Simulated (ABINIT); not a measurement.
# Quasiparticle gap of TaAgO3 (Pm-3m) in ABINIT, part 2 of 3

How does a plane-wave GW calculation on TaAgO3 (Pm-3m) run from the first input to the gap?

ABINIT 10.8.3.22 (patched build); PBEsol and many-body steps on it, plane waves. Known limits of the many-body steps: not at the basis limit; d shell near the gap, gap tends to lie low; no spin-orbit coupling; coarse k mesh.

So far. Step 2 (Ground state): The gap is indirect, with the least direct gap 0.58 eV higher.

## Step 3: Bands along the symmetry lines

Level of this step: DFT, PBEsol, plane waves, norm-conserving pseudopotentials (ABINIT).

The cheap functional maps the bands first; the places of the edges decide which points the dearer methods must see.

File run.abi:

```
acell 3*1.0 Angstrom
rprim 
  3.999370000000 0.000000000000 0.000000000000
  0.000000000000 3.999370000000 0.000000000000
  0.000000000000 0.000000000000 3.999370000000
ntypat 3
znucl 73 47 8
natom 5
typat 1 2 3 3 3
xred 
  0.000000000000 0.000000000000 0.000000000000
  0.500000000000 0.500000000000 0.500000000000
  0.000000000000 0.000000000000 0.500000000000
  0.000000000000 0.500000000000 0.000000000000
  0.500000000000 0.000000000000 0.000000000000
pp_dirpath "pseudos"
pseudos "Ta.upf, Ag.upf, O.upf"
ecut 37
iscf -2
irdden 1
kptopt 0
nkpt 50
kpt 
  0.00000000 0.00000000 0.00000000
  0.00000000 0.06250000 0.00000000
  0.00000000 0.12500000 0.00000000
  0.00000000 0.18750000 0.00000000
  0.00000000 0.25000000 0.00000000
  0.00000000 0.31250000 0.00000000
  0.00000000 0.37500000 0.00000000
  0.00000000 0.43750000 0.00000000
  0.00000000 0.50000000 0.00000000
  0.06250000 0.50000000 0.00000000
  0.12500000 0.50000000 0.00000000
  0.18750000 0.50000000 0.00000000
  0.25000000 0.50000000 0.00000000
  0.31250000 0.50000000 0.00000000
  0.37500000 0.50000000 0.00000000
  0.43750000 0.50000000 0.00000000
  0.50000000 0.50000000 0.00000000
  0.43750000 0.43750000 0.00000000
  0.37500000 0.37500000 0.00000000
  0.31250000 0.31250000 0.00000000
  0.25000000 0.25000000 0.00000000
  0.18750000 0.18750000 0.00000000
  0.12500000 0.12500000 0.00000000
  0.06250000 0.06250000 0.00000000
  0.00000000 0.00000000 0.00000000
  0.06250000 0.06250000 0.06250000
  0.12500000 0.12500000 0.12500000
  0.18750000 0.18750000 0.18750000
  0.25000000 0.25000000 0.25000000
  0.31250000 0.31250000 0.31250000
  0.37500000 0.37500000 0.37500000
  0.43750000 0.43750000 0.43750000
  0.50000000 0.50000000 0.50000000
  0.43750000 0.50000000 0.43750000
  0.37500000 0.50000000 0.37500000
  0.31250000 0.50000000 0.31250000
  0.25000000 0.50000000 0.25000000
  0.18750000 0.50000000 0.18750000
  0.12500000 0.50000000 0.12500000
  0.06250000 0.50000000 0.06250000
  0.00000000 0.50000000 0.00000000
  0.50000000 0.50000000 0.50000000
  0.50000000 0.50000000 0.43750000
  0.50000000 0.50000000 0.37500000
  0.50000000 0.50000000 0.31250000
  0.50000000 0.50000000 0.25000000
  0.50000000 0.50000000 0.18750000
  0.50000000 0.50000000 0.12500000
  0.50000000 0.50000000 0.06250000
  0.50000000 0.50000000 0.00000000
istwfk *1
nband 32
nbdbuf 2
tolwfr 1e-08
nstep 40
prtwf 0
prtvol 0
indata_prefix "in"
outdata_prefix "out"
tmpdata_prefix "tmp"
```

On the command line:

```console
$ abinit run.abi > log
```

Numbers of over 12 decimals in the logs are rounded to 6 here.

Log:

```text
.Version 10.8.3.22 of ABINIT. v10.8.2 released Aug 2026.

 Symmetries : space group Pm -3 m (#221); Bravais cP (primitive cubic)
[... echo of the input left out ...]
== DATASET  1 ==================================================================
-   mpi_nproc: 1, omp_nthreads: -1 (-1 if OMP is not activated)

--- !DatasetInfo
iteration_state: {dtset: 1, }
dimensions: {natom: 5, nkpt: 50, mband: 32, nsppol: 1, nspinor: 1, nspden: 1, mpw: 4697, }
cutoff_energies: {ecut:  37.0, pawecutdg:  -1.0, }
electrons: {nelect:   5.00000000E+01, charge:   0.00000000E+00, occopt:   1.00000000E+00, tsmear:   1.00000000E-02, }

 Real(R)+Recip(G) space primitive vectors, cartesian coordinates (Bohr,Bohr^-1):
 R(1)=  7.5577140  0.0000000  0.0000000  G(1)=  0.1323151  0.0000000  0.0000000
 R(2)=  0.0000000  7.5577140  0.0000000  G(2)=  0.0000000  0.1323151  0.0000000
 R(3)=  0.0000000  0.0000000  7.5577140  G(3)=  0.0000000  0.0000000  0.1323151
 Unit cell volume ucvol=  4.3168937E+02 bohr^3
 Angles (23,13,12)=  9.00000000E+01  9.00000000E+01  9.00000000E+01 degrees

 getcut: wavevector=  0.0000  0.0000  0.0000  ngfft=  45  45  45
         ecut(hartree)=     37.000   => boxcut(ratio)=   2.12616

--- Pseudopotential description ------------------------------------------------
- Ta Generated using ONCVPSP code by D. R. Hamann
- 73.00000  13.00000  180301                  znucl, zion, pspdat
12 -116133 3 -1 1432                          pspcod,pspxc,lmax,lloc,mmax
     nproj     2     2     2     2
  pspatm : epsatm=   21.70780620
         --- l  ekb(1:nproj) -->
             0   11.480337    1.447149
             1    5.630373    0.817168
             2    1.844704    0.232364
[...]
pspatm: atomic psp has been read  and splines computed

- Ag Generated using ONCVPSP code by D. R. Hamann
- 47.00000  19.00000  180301                  znucl, zion, pspdat
12 -116133 2 -1 1538                          pspcod,pspxc,lmax,lloc,mmax
     nproj     2     2     2     0
  pspatm : epsatm=   27.64581140
         --- l  ekb(1:nproj) -->
[...]
pspatm: atomic psp has been read  and splines computed

- O Generated using ONCVPSP code by D. R. Hamann
-  8.00000   6.00000  180301                  znucl, zion, pspdat
12 -116133 2 -1 936                           pspcod,pspxc,lmax,lloc,mmax
     nproj     2     2     1     0
  pspatm : epsatm=    6.22910120
         --- l  ekb(1:nproj) -->
[...]
2   -1.335834
 pspatm: atomic psp has been read  and splines computed

--------------------------------------------------------------------------------

================================================================================
 prteigrs : about to open file out_EIG
 Non-SCF case, kpt    1 (  0.00000  0.00000  0.00000), residuals and eigenvalues=
  6.54E-09  3.33E-09  1.74E-09  5.32E-09  6.28E-09  3.05E-09  3.55E-09  5.34E-09
[...]
Non-SCF case, kpt   49 (  0.50000  0.50000  0.06250), residuals and eigenvalues=
[...]
5.2350E-01  5.2350E-01
 Non-SCF case, kpt   50 (  0.50000  0.50000  0.00000), residuals and eigenvalues=
[...]
1.4814E-01  1.6626E-01  1.7311E-01  1.7632E-01  2.0218E-01  2.0218E-01
  2.2261E-01  3.9502E-01  3.9502E-01  4.1111E-01  4.4684E-01  4.9360E-01
  5.2155E-01  5.2155E-01

--- !ResultsGS
iteration_state: {dtset: 1, }
comment   : Summary of ground state results
lattice_vectors:
- [  7.5577140,   0.0000000,   0.0000000, ]
- [  0.0000000,   7.5577140,   0.0000000, ]
- [  0.0000000,   0.0000000,   7.5577140, ]
lattice_lengths: [   7.55771,    7.55771,    7.55771, ]
lattice_angles: [ 90.000,  90.000,  90.000, ] # degrees, (23, 13, 12)
lattice_volume:   4.3168937E+02
convergence: {deltae:  0.000E+00, res2:  0.000E+00, residm:  9.993E-09, diffor:  0.000E+00, }
etotal    :  -2.69555367E+02
entropy   :   0.00000000E+00
fermie    :   2.22611329E-01
cartesian_stress_tensor: null
pressure_GPa: null
xred      :
- [  0.0000E+00,   0.0000E+00,   0.0000E+00, Ta]
- [  5.0000E-01,   5.0000E-01,   5.0000E-01, Ag]
- [  0.0000E+00,   0.0000E+00,   5.0000E-01,  O]
- [  0.0000E+00,   5.0000E-01,   0.0000E+00,  O]
- [  5.0000E-01,   0.0000E+00,   0.0000E+00,  O]
cartesian_forces: null
force_length_stats: {min: null, max: null, mean: null, }

 Integrated electronic density in atomic spheres:
 ------------------------------------------------
 Atom  Sphere_radius  Integrated_density
[...]
================================================================================

 ----iterations are completed or convergence reached----

 Mean square residual over all n,k,spin=   51.145E-10; max=  99.932E-10
 reduced coordinates (array xred) for    5 atoms
[...]
0.000000000000      0.500000000000      0.000000000000
       0.500000000000      0.000000000000      0.000000000000

 cartesian coordinates (angstrom) at end:
    1      0.000000     0.000000     0.000000
    2      1.999685     1.999685     1.999685
    3      0.000000     0.000000     1.999685
    4      0.000000     1.999685     0.000000
    5      1.999685     0.000000     0.000000
 length scales=  1.889726125908  1.889726125908  1.889726125908 bohr
              =  1.000000000000  1.000000000000  1.000000000000 angstroms
 prteigrs : about to open file out_EIG
 Eigenvalues (hartree) for nkpt=  50  k points:
 kpt#   1, nband= 32, wtk=  1.00000, kpt=  0.0000  0.0000  0.0000 (reduced coord)
[...]
kpt#   2, nband= 32, wtk=  1.00000, kpt=  0.0000  0.0625  0.0000 (reduced coord)
[...]
kpt#   3, nband= 32, wtk=  1.00000, kpt=  0.0000  0.1250  0.0000 (reduced coord)
[...]
kpt#  49, nband= 32, wtk=  1.00000, kpt=  0.5000  0.5000  0.0625 (reduced coord)
[...]
kpt#  50, nband= 32, wtk=  1.00000, kpt=  0.5000  0.5000  0.0000 (reduced coord)
[...]
0.13867    0.13867    0.14814    0.16626    0.17311    0.17632    0.20218    0.20218
   0.22261    0.39502    0.39502    0.41111    0.44684    0.49360    0.52155    0.52155

== END DATASET(S) ==============================================================
================================================================================

 -outvars: echo values of variables after computation  --------
            nband          32
             nkpt          50
          spgroup         221
 [... the other variables as echoed above ...]

 Calculation completed.
```

The job ended after 2.7 min (1 MPI rank of Arm Neoverse V1, shared host; peak memory 0.18 GiB).

Numbers from this step:

```
gap                        : 1.588 eV
k of the valence top       : 0.5, 0.5, 0
k of the conduction bottom : 0, 0, 0
least direct gap           : 2.171 eV
```

The gap is 1.588 eV, as in the run before at this level.

The electronic bands at the labelled points (eV, zero at the top of the highest filled band):

| point | band 22 | band 23 | band 24 | band 25 | band 26 | band 27 | band 28 | band 29 |
| --- | --- | --- | --- | --- | --- | --- | --- | --- |
| Γ | -1.37 | -1.12 | -1.12 | -1.12 | 1.59 | 2.16 | 2.16 | 2.16 |
| X | -1.36 | -0.24 | -0.17 | -0.17 | 2.00 | 4.63 | 4.63 | 4.83 |
| M | -1.26 | -0.56 | -0.56 | 0.00 | 4.69 | 4.69 | 5.13 | 6.10 |
| Γ | -1.37 | -1.12 | -1.12 | -1.12 | 1.59 | 2.16 | 2.16 | 2.16 |
| R | -1.26 | -0.33 | -0.33 | -0.33 | 3.32 | 6.04 | 6.04 | 6.04 |
| X | -1.36 | -0.24 | -0.17 | -0.17 | 2.00 | 4.63 | 4.63 | 4.83 |
| jump to R | -1.26 | -0.33 | -0.33 | -0.33 | 3.32 | 6.04 | 6.04 | 6.04 |
| M | -1.26 | -0.56 | -0.56 | 0.00 | 4.69 | 4.69 | 5.13 | 6.10 |

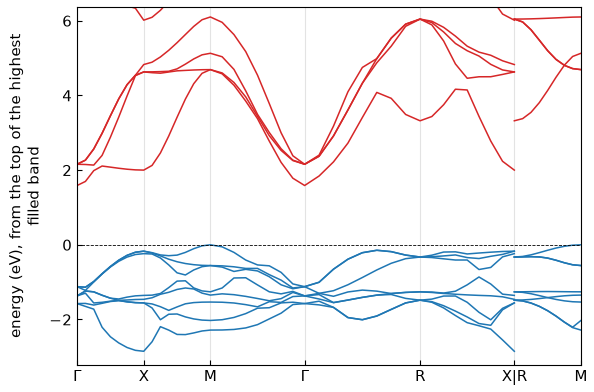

Electronic bands along the path; lines of filled and empty bands in two colours.

## Step 4: Empty states on the mesh, 2×2×2 mesh, 140 bands

The sums over transitions need many empty states on a uniform mesh; this step solves for them.

File run.abi:

```
acell 3*1.0 Angstrom
rprim 
  3.999370000000 0.000000000000 0.000000000000
  0.000000000000 3.999370000000 0.000000000000
  0.000000000000 0.000000000000 3.999370000000
ntypat 3
znucl 73 47 8
natom 5
typat 1 2 3 3 3
xred 
  0.000000000000 0.000000000000 0.000000000000
  0.500000000000 0.500000000000 0.500000000000
  0.000000000000 0.000000000000 0.500000000000
  0.000000000000 0.500000000000 0.000000000000
  0.500000000000 0.000000000000 0.000000000000
pp_dirpath "pseudos"
pseudos "Ta.upf, Ag.upf, O.upf"
ecut 37
ngkpt 2 2 2
nshiftk 1
shiftk 0 0 0
kptopt 1
chksymbreak 0
iscf -2
irdden 1
istwfk *1
nband 140
nbdbuf 12
tolwfr 1e-09
nstep 60
prtvol 0
indata_prefix "in"
outdata_prefix "out"
tmpdata_prefix "tmp"
```

On the command line:

```console
$ abinit run.abi > log
```

Log:

```text
.Version 10.8.3.22 of ABINIT. v10.8.2 released Aug 2026.

 Symmetries : space group Pm -3 m (#221); Bravais cP (primitive cubic)
[... echo of the input left out ...]
== DATASET  1 ==================================================================
-   mpi_nproc: 1, omp_nthreads: -1 (-1 if OMP is not activated)

--- !DatasetInfo
iteration_state: {dtset: 1, }
dimensions: {natom: 5, nkpt: 4, mband: 140, nsppol: 1, nspinor: 1, nspden: 1, mpw: 4697, }
cutoff_energies: {ecut:  37.0, pawecutdg:  -1.0, }
electrons: {nelect:   5.00000000E+01, charge:   0.00000000E+00, occopt:   1.00000000E+00, tsmear:   1.00000000E-02, }

 Real(R)+Recip(G) space primitive vectors, cartesian coordinates (Bohr,Bohr^-1):
 R(1)=  7.5577140  0.0000000  0.0000000  G(1)=  0.1323151  0.0000000  0.0000000
 R(2)=  0.0000000  7.5577140  0.0000000  G(2)=  0.0000000  0.1323151  0.0000000
 R(3)=  0.0000000  0.0000000  7.5577140  G(3)=  0.0000000  0.0000000  0.1323151
 Unit cell volume ucvol=  4.3168937E+02 bohr^3
 Angles (23,13,12)=  9.00000000E+01  9.00000000E+01  9.00000000E+01 degrees

 getcut: wavevector=  0.0000  0.0000  0.0000  ngfft=  45  45  45
         ecut(hartree)=     37.000   => boxcut(ratio)=   2.12616

--- Pseudopotential description ------------------------------------------------
- Ta Generated using ONCVPSP code by D. R. Hamann
- 73.00000  13.00000  180301                  znucl, zion, pspdat
12 -116133 3 -1 1432                          pspcod,pspxc,lmax,lloc,mmax
     nproj     2     2     2     2
  pspatm : epsatm=   21.70780620
         --- l  ekb(1:nproj) -->
             0   11.480337    1.447149
             1    5.630373    0.817168
             2    1.844704    0.232364
[...]
pspatm: atomic psp has been read  and splines computed

- Ag Generated using ONCVPSP code by D. R. Hamann
- 47.00000  19.00000  180301                  znucl, zion, pspdat
12 -116133 2 -1 1538                          pspcod,pspxc,lmax,lloc,mmax
     nproj     2     2     2     0
  pspatm : epsatm=   27.64581140
         --- l  ekb(1:nproj) -->
[...]
pspatm: atomic psp has been read  and splines computed

- O Generated using ONCVPSP code by D. R. Hamann
-  8.00000   6.00000  180301                  znucl, zion, pspdat
12 -116133 2 -1 936                           pspcod,pspxc,lmax,lloc,mmax
     nproj     2     2     1     0
  pspatm : epsatm=    6.22910120
         --- l  ekb(1:nproj) -->
[...]
2   -1.335834
 pspatm: atomic psp has been read  and splines computed

--------------------------------------------------------------------------------

================================================================================
 prteigrs : about to open file out_EIG
 Non-SCF case, kpt    1 (  0.00000  0.00000  0.00000), residuals and eigenvalues=
  8.67E-10  7.49E-10  1.32E-10  1.49E-10  2.37E-10  7.58E-11  4.92E-10  6.74E-10
  1.58E-10  1.80E-10  5.47E-10  4.56E-11  5.15E-11  5.11E-10  5.52E-11  6.30E-11
  5.39E-11  7.11E-11  8.98E-11  5.18E-11  8.09E-11  5.18E-10  8.29E-11  6.48E-10
[...]
3.69E-08  4.69E-07  1.17E-05  6.91E-04
 -3.0455E+00 -2.2732E+00 -1.7063E+00 -1.7063E+00 -1.7063E+00 -1.0413E+00
 -1.0413E+00 -1.0413E+00 -4.3258E-01 -4.0214E-01 -4.0214E-01  1.0850E-01
  1.0850E-01  1.0850E-01  1.6158E-01  1.6158E-01  1.6477E-01  1.6477E-01
[...]
2.9699E+00  2.9699E+00  2.9699E+00  2.9892E+00  2.9892E+00  2.9892E+00
  3.0124E+00  3.0124E+00  3.0124E+00  3.0307E+00  3.0358E+00  3.0358E+00
  3.0870E+00  3.0903E+00
 prteigrs : prtvol=0 or 1, do not print more k-points.

--- !ResultsGS
iteration_state: {dtset: 1, }
comment   : Summary of ground state results
lattice_vectors:
- [  7.5577140,   0.0000000,   0.0000000, ]
- [  0.0000000,   7.5577140,   0.0000000, ]
- [  0.0000000,   0.0000000,   7.5577140, ]
lattice_lengths: [   7.55771,    7.55771,    7.55771, ]
lattice_angles: [ 90.000,  90.000,  90.000, ] # degrees, (23, 13, 12)
lattice_volume:   4.3168937E+02
convergence: {deltae:  0.000E+00, res2:  0.000E+00, residm:  9.940E-10, diffor:  0.000E+00, }
etotal    :  -2.69555367E+02
entropy   :   0.00000000E+00
fermie    :   2.22611329E-01
cartesian_stress_tensor: null
pressure_GPa: null
xred      :
- [  0.0000E+00,   0.0000E+00,   0.0000E+00, Ta]
- [  5.0000E-01,   5.0000E-01,   5.0000E-01, Ag]
- [  0.0000E+00,   0.0000E+00,   5.0000E-01,  O]
- [  0.0000E+00,   5.0000E-01,   0.0000E+00,  O]
- [  5.0000E-01,   0.0000E+00,   0.0000E+00,  O]
cartesian_forces: null
force_length_stats: {min: null, max: null, mean: null, }

 Integrated electronic density in atomic spheres:
 ------------------------------------------------
 Atom  Sphere_radius  Integrated_density
[...]
================================================================================

 ----iterations are completed or convergence reached----

 Mean square residual over all n,k,spin=   37.334E-11; max=  99.396E-11
 reduced coordinates (array xred) for    5 atoms
[...]
0.000000000000      0.500000000000      0.000000000000
       0.500000000000      0.000000000000      0.000000000000

 cartesian coordinates (angstrom) at end:
    1      0.000000     0.000000     0.000000
    2      1.999685     1.999685     1.999685
    3      0.000000     0.000000     1.999685
    4      0.000000     1.999685     0.000000
    5      1.999685     0.000000     0.000000
 length scales=  1.889726125908  1.889726125908  1.889726125908 bohr
              =  1.000000000000  1.000000000000  1.000000000000 angstroms
 prteigrs : about to open file out_EIG
 Eigenvalues (hartree) for nkpt=   4  k points:
 kpt#   1, nband=140, wtk=  0.12500, kpt=  0.0000  0.0000  0.0000 (reduced coord)
[...]
2.81822    2.84869    2.84869    2.96165    2.96165    2.96165    2.96986    2.96986
   2.96986    2.98922    2.98922    2.98922    3.01242    3.01242    3.01242    3.03073
   3.03581    3.03581    3.08696    3.09028
 prteigrs : prtvol=0 or 1, do not print more k-points.

== END DATASET(S) ==============================================================
================================================================================

 -outvars: echo values of variables after computation  --------
            nband         140
             nkpt           4
          spgroup         221
 [... the other variables as echoed above ...]

 Calculation completed.
```

Wall time 96 s (1 MPI rank); peak memory 0.11 GiB.

Numbers from this step:

| Property | Result |
| --- | --- |
| gap | 1.588 eV |
| k of the valence top | 0.5, 0.5, 0 |
| k of the conduction bottom | 0, 0, 0 |
| least direct gap | 2.171 eV |
| k points computed | 4 |
| lowest point of the top converged band, above the valence top | 71.1657 eV |

On this mesh the gap is 1.588 eV.

## Step 5: Screening, 2×2×2 mesh, 128 bands, screening to 176.9 eV

The RPA dielectric matrix is built and inverted for each q.

This step: RPA screening on PBEsol, plane waves, norm-conserving pseudopotentials.

Edit run.abi of step 4 so:

```diff
@@ -23,10 +23,11 @@
 chksymbreak 0
-iscf -2
-irdden 1
 istwfk *1
-nband 140
-nbdbuf 12
-tolwfr 1e-09
-nstep 60
-prtvol 0
+occopt 1
+irdwfk 1
+optdriver 3
+nband 128
+ecuteps 6.5
+inclvkb 2
+awtr 1
+symchi 1
 indata_prefix "in"
```

On the command line:

```console
$ abinit run.abi > log
```

Log:

```text
.Version 10.8.3.22 of ABINIT. v10.8.2 released Aug 2026.

 Symmetries : space group Pm -3 m (#221); Bravais cP (primitive cubic)
[... echo of the input left out ...]
== DATASET  1 ==================================================================
-   mpi_nproc: 1, omp_nthreads: -1 (-1 if OMP is not activated)

--- !DatasetInfo
iteration_state: {dtset: 1, }
dimensions: {natom: 5, nkpt: 4, mband: 128, nsppol: 1, nspinor: 1, nspden: 1, mpw: 4697, }
cutoff_energies: {ecut:  37.0, pawecutdg:  -1.0, }
electrons: {nelect:   5.00000000E+01, charge:   0.00000000E+00, occopt:   1.00000000E+00, tsmear:   1.00000000E-02, }

 SCREENING: Calculation of the susceptibility and dielectric matrices

 Based on a program developped by R.W. Godby, V. Olevano, G. Onida, and L. Reining.
 Incorporated in ABINIT by V. Olevano, G.-M. Rignanese, and M. Torrent.
.Using double precision arithmetic ; gwpc =  8

[... cell and pseudopotentials left out ...]
--------------------------------------------------------------------------------

 ==== K-mesh for the wavefunctions ====
 Number of points in the irreducible wedge :     4
[... list of points left out ...]
 Together with 48 symmetry operations and time-reversal symmetry
 yields     8 points in the full Brillouin Zone.

 ==== Q-mesh for the screening function ====
 Number of points in the irreducible wedge :     4
[... list of points left out ...]
 Together with 48 symmetry operations and time-reversal symmetry
 yields     8 points in the full Brillouin Zone.

 setmesh: FFT mesh size selected  =    30x   30x   30
          total number of points  =        27000

 vcoul_init : cutoff-mode = AUXILIARY_FUNCTION
 q-points for optical limit:   1
     1)      0.000010    0.000020    0.000030

- screening: taking advantage of time-reversal symmetry
- Maximum band index for partially occupied states nbvw = 25
- Remaining bands to be divided among processors   nbcw = 103
- Number of bands treated by each node ~103

 Number of electrons calculated from density =   50.0000; Expected =   50.0000
 average of density, n =  0.115824
 r_s =    1.2726
 omega_plasma =   32.8288 [eV]

 calculating chi0 at frequencies [eV] :
  1    0.000000E+00    0.000000E+00
  2    0.000000E+00    3.282879E+01

--------------------------------------------------------------------------------
  q-point number  1        q = ( 0.000000, 0.000000, 0.000000) [r.l.u.]
--------------------------------------------------------------------------------
[... chi0 elements left out ...]
 For q-point:  0.000010 0.000020 0.000030
  dielectric constant =  11.6610
  dielectric constant without local fields =  12.2640

  Average fulfillment of the sum rule on Im[epsilon] for q-point    1 :     61.32  [%]
[... wings left out ...]
  q-point number  2        q = ( 0.500000, 0.000000, 0.000000) [r.l.u.]
--------------------------------------------------------------------------------
[... chi0 elements left out ...]
  Average fulfillment of the sum rule on Im[epsilon] for q-point    2 :     69.47  [%]

 [... 2 further q-points ...]
```

Run time: 66 s. Hardware: 1 MPI rank; peak memory 0.36 GiB.

Numbers from this step:

- ε∞ with local fields, on this mesh, along the program's q direction: 11.66
- the same without local fields: 12.26
- plasma frequency: 32.83 eV
- plane waves in the screening matrix: 341

Local fields lower ε∞ by 5 %. On a Γ-centred mesh this coarse the value itself is usually too large, while a short band sum pulls it down.

(Part 2 of 3 ends here.)

[Paths, hosts, dates, memory and timing lines, banners, echoed tables and standing remarks are left out of the program output.]

[Logs are printed without paths, hosts, clocks, repeated set-up lines and the standing remarks that a program may print on its own settings, such as how far it seeks lower states.]

[Runs of the session that timed out or met a known fault of the program may be left out.]

[Hosts, paths, dates, database ids (printed as entryN), source tags and the programs' standing remarks are cut or masked in the printed files.]

[G0W0 gaps are taken among the corrected bands and points alone; a level outside them can change the order at an edge.]

[Where the unnamed code stands beside ABINIT at settings called matched, ABINIT's density can come from a denser mesh and the files from another edition; pairs whose starting gaps differed by over 0.03 eV were left out, so agreement reads better than it is.]
